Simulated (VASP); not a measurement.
**C: 7 runs along one coordinate**

System: C (4 atoms in the cell).
Method: Kohn-Sham DFT of a periodic cell, PBEsol, VASP PAW PBE potentials, recommended, no spin polarisation (VASP 6.6.1).

The 7 runs differ only in the geometry, by an even scaling of the cell at fixed fractional positions. The structure derives from an entry of the Crystallography Open Database.

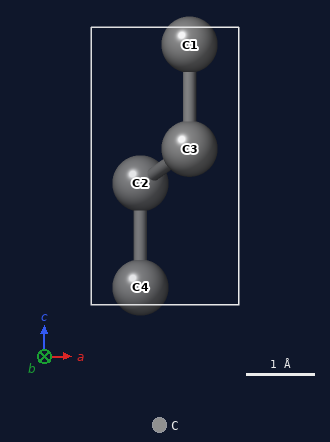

Figure 1. The structure of run 4 (ball-and-stick view of the cell of the calculation, along the b axis; atoms are numbered from 1 in the order of the input).

### INCAR of run 4
```
SYSTEM = C
PREC = Accurate ; ENCUT = 520
EDIFF = 1E-7 ; ISMEAR = -1
SIGMA = 0.05 ; LREAL = .False.
LASPH = .True. ; NELM = 100
ALGO = Normal ; ISIF = 2
LWAVE = .False. ; LCHARG = .True.
GGA = PS ; LELF = .True.
LVHAR = .True. ; NBANDS = 16
```

### KPOINTS of run 4
```
Automatic mesh
0
Gamma
  12 12 7
  0 0 0
```

### POSCAR of run 4
```
C
1.0
    2.5221000000      0.0000000000      0.0000000000
   -1.2610500000      2.1842026709      0.0000000000
    0.0000000000      0.0000000000      4.1186000000
C
4
Direct
    0.6666666667      0.3333333333      0.9375000000
    0.3333333333      0.6666666667      0.4375000000
    0.6666666667      0.3333333333      0.5625000000
    0.3333333333      0.6666666667      0.0625000000
```

Command:
```bash
cat potpaw_PBE.64/C/POTCAR > POTCAR
mpirun -np 1 vasp_std > vasp.out
```

Lattice vectors (Å) and fractional positions of run 4:
```
   2.522100    0.000000    0.000000
  -1.261050    2.184203    0.000000
   0.000000    0.000000    4.118600
C   0.666667  0.333333  0.937500
C   0.333333  0.666667  0.437500
C   0.666667  0.333333  0.562500
C   0.333333  0.666667  0.062500
```

Run 5 has the same physical settings and fractional positions; its lattice vectors (Å) are:
```
   2.538803    0.000000    0.000000
  -1.269402    2.198668    0.000000
   0.000000    0.000000    4.145876
```

### Results, with one run withheld

```tsv
run	volume per atom (Å³)	free energy per atom, from the lowest run given (meV)	pressure (GPa)	gap on the mesh (eV)
1	5.332	26.65	28.40	2.92
2	5.445	10.41	17.18	3.00
3	5.559	1.76	6.98	3.07
4	5.672	0.00	−2.32	3.14
5	5.786	?	?	?
6	5.899	14.77	−18.47	3.26
7	6.012	30.23	−25.48	3.32
```

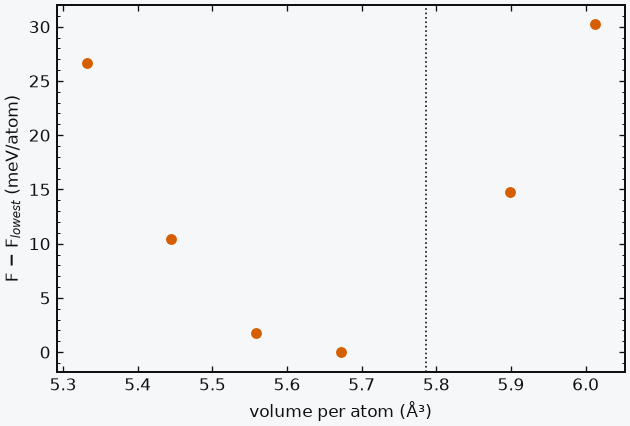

Figure 2. Free energy per atom of the runs given; the dotted line marks run 5.

Estimate the energy of run 5 from the others.

A cubic polynomial in V^(−2/3) (the Birch–Murnaghan form), fitted to the 6 runs given, misses them by at most 0.04 meV per atom. With x = V^(−2/3) − 0.31543 Å⁻², it reads F = −0.18292 + 11.869 x + 1.8e+05 x² − 1.0535e+05 x³ (meV per atom). At run 5 it gives 4.55 meV per atom, and the run itself gives 4.53. The slope of the fit gives a pressure −dF/dV of −10.61 GPa there, and the run prints −10.77 GPa. The two needn't agree exactly: the fit is approximate, and the printed stress is taken on a finite basis. The fit has its minimum at 5.646 Å³ per atom, where V d²F/dV² gives 452 GPa. Cell shape and fractional positions are held, so this is the stiffness under even scaling; the relaxed bulk modulus wasn't computed. The gap on the mesh goes, without turning, from 2.92 eV in run 1 to 3.32 eV in run 7; run 5 has 3.20 eV. These are gaps of this functional on this mesh, which can miss the band edges; they aren't the measured gap.

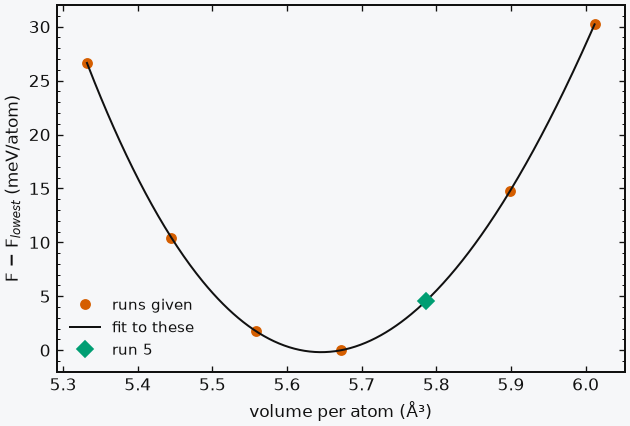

Figure 3. The fit and the withheld run.

### OSZICAR and lines of OUTCAR (run 5)
```
N       E                     dE             d eps       ncg     rms          rms(c)
DAV:   1     0.183278613724E+02    0.18328E+02   -0.82564E+03  2432   0.967E+02
DAV:   2    -0.378795094807E+02   -0.56207E+02   -0.51977E+02  3440   0.185E+02
DAV:   3    -0.396154679608E+02   -0.17360E+01   -0.17302E+01  3072   0.279E+01
DAV:   4    -0.396219543647E+02   -0.64864E-02   -0.64853E-02  3032   0.211E+00
DAV:   5    -0.396219889094E+02   -0.34545E-04   -0.34543E-04  3048   0.134E-01    0.770E+00
DAV:   6    -0.386891607660E+02    0.93283E+00   -0.55940E-01  2880   0.461E+00    0.454E+00
DAV:   7    -0.383618391900E+02    0.32732E+00   -0.64461E-01  3048   0.512E+00    0.906E-01
DAV:   8    -0.383623675132E+02   -0.52832E-03   -0.13108E-02  2720   0.751E-01    0.421E-02
DAV:   9    -0.383624124926E+02   -0.44979E-04   -0.70881E-05  3248   0.692E-02    0.271E-02
DAV:  10    -0.383624327236E+02   -0.20231E-04   -0.11753E-05  2696   0.276E-02    0.711E-03
DAV:  11    -0.383624322117E+02    0.51188E-06   -0.33919E-07  3320   0.433E-03    0.142E-03
DAV:  12    -0.383624322915E+02   -0.79805E-07   -0.13200E-08  1800   0.974E-04
   1 F= -.38362432E+02 E0= -.38362432E+02  d E =-.305381E-10
[... from OUTCAR:]
  free energy    TOTEN  =       -38.36243229 eV
  energy without entropy =      -38.36243229  energy(sigma->0) =      -38.36243229
 E-fermi :  10.6499     XC(G=0): -13.3266     alpha+bet :-17.3230
  free  energy   TOTEN  =       -38.3624322915 eV
  energy  without entropy=      -38.3624322915  energy(sigma->0) =      -38.36243229
```

Wall time of the runs with 4 atoms in the input: PBEsol single point, 23 s; PBEsol equation of state (6 runs), 22 to 27 s each. They ran on one MPI rank of Intel Xeon Platinum 8259CL (Skylake/Cascade Lake). This isn't a like-for-like benchmark. The hosts were shared, so the times are rough.
